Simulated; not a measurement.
Input of the run:

```
crystal:
  lattice:
    - [7.3722690059, -4.5719275299, 0.0]
    - [-7.3722690059, -4.5719275299, 0.0]
    - [0.0, 4.5719275299, -7.9356932353]
  atoms:
    - { symbol: "Y", position: [0.2695602269, 0.7784400053, 0.8011819919] }
    - { symbol: "Y", position: [0.7705518734, 0.279315697, 0.8010075167] }
    - { symbol: La, position: [0.0291619822, 0.0235057309, 0.3010680488] }
    - { symbol: La, position: [0.52422085, 0.5173801686, 0.2986846114] }
    - { symbol: Eu, position: [0.4721614235, 0.4805021721, 0.6978630811], spin: 6.0 }
    - { symbol: Eu, position: [0.9716297256, 0.977309263, 0.6995811136], spin: 6.0 }
    - { symbol: "Y", position: [0.2276697325, 0.7221419103, 0.1967872314] }
    - { symbol: Eu, position: [0.7267790771, 0.2183030711, 0.1959324811], spin: 6.0 }
    - { symbol: Pt, position: [0.7337032472, 0.9313477028, 0.9114178038] }
    - { symbol: Pt, position: [0.2314857996, 0.4311926642, 0.9120286248] }
    - { symbol: Pt, position: [0.317408116, 0.015138703, 0.5846339126] }
    - { symbol: Pt, position: [0.8138932303, 0.5115450486, 0.5828873378] }
    - { symbol: Pt, position: [0.1817784612, 0.4800113256, 0.4177222302] }
    - { symbol: Pt, position: [0.6837189936, 0.9845622717, 0.4200507248] }
    - { symbol: Pt, position: [0.7652247639, 0.5614660457, 0.0824946648] }
    - { symbol: Pt, position: [0.2654969722, 0.070505677, 0.0820636357] }
    - { symbol: Sb, position: [0.5110196432, 0.8266879616, 0.5884859237] }
    - { symbol: Sb, position: [0.0157819925, 0.3275439926, 0.5868730874] }
    - { symbol: Sb, position: [0.421141049, 0.2329248773, 0.9092860555] }
    - { symbol: Sb, position: [0.9290891956, 0.7395133096, 0.9100845524] }
    - { symbol: Sb, position: [0.9833829078, 0.6711127126, 0.4064693773] }
    - { symbol: Sb, position: [0.4818817948, 0.1698864331, 0.4092505072] }
    - { symbol: Sb, position: [0.0768208417, 0.2617305589, 0.0875640915] }
    - { symbol: Sb, position: [0.5758895226, 0.7563760376, 0.0897115991] }
basis:
  ecutwfc: 420
kpoints:
  mp_grid: { grid: [1, 1, 1], shift: [0.0, 0.0, 0.0] }
hamiltonian:
  xc: pbesol
scf:
  occupations: { method: gaussian, width: 0.05 }
output:
  forces: true
  stress: true
  eigenvalues: true
  populations: true
  hubbard: { sites: [{ species: Eu, l: f }] }
magnetization:
  spin_polarized: true
```

Run as:
```bash
dft run input.yaml --threads 8 --pin off --max-ram 14336MiB --backend cpu --events-out ev --progress --plain --runs-dir out
```

How will the Eu f shell be filled?

Counting eigenvalues over 0.6 as filled, Eu (atom A) has 7 filled f states (f⁷), 7 up and 0 down; the eigenvalues sum to 6.8; Eu (atom B) has 7 filled f states (f⁷), 7 up and 0 down; the eigenvalues sum to 6.8.

The run may have settled in a state above the lowest, so this need not be the ground state. The atoms aren't at rest in this cell (largest force 1.2 eV/Å), so the relaxed material can differ. The k mesh is coarse for this system. Spin-orbit coupling is left out, which matters for Pt and Eu.

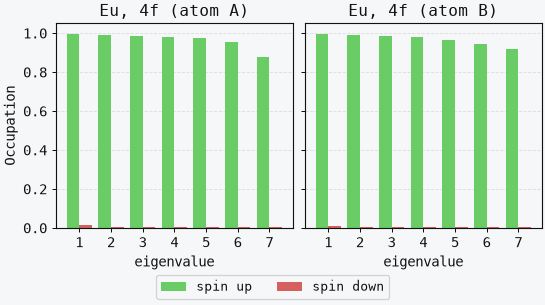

Eigenvalues of the local occupation matrix of the f shell, one panel for each unlike atom (Löwdin-orthogonalised atomic projectors).
